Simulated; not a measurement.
# Structure of NaMgF₃

NaMgF₃ (space group R3̄c, No. 167), with a = 5.449 Å and c = 13.424 Å. The picture shows the structure after relaxing cell and atoms with PBEsol.

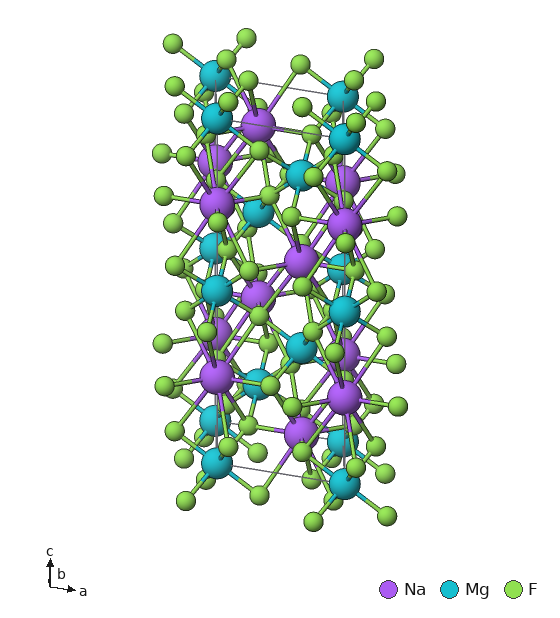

Atoms beyond the cell are drawn where they complete the neighbours of those inside.

**How many F atoms surround each Na, and how far away?** Nine F, three at 2.27 Å and six at 2.77 Å.

**By how many F atoms is Mg surrounded, and in which shape?** Six F, at the corners of an octahedron, 1.98 Å away.

**And seen from F: to which atoms is it bound?** To two Mg and three Na.

Run time: 7.3 s on 4 threads of Intel Xeon Platinum 8488C (Sapphire Rapids), shared host (cell relaxation, PBEsol, NaMgF3, 10 atoms, k-mesh 6×6×6, cutoff 420 eV).
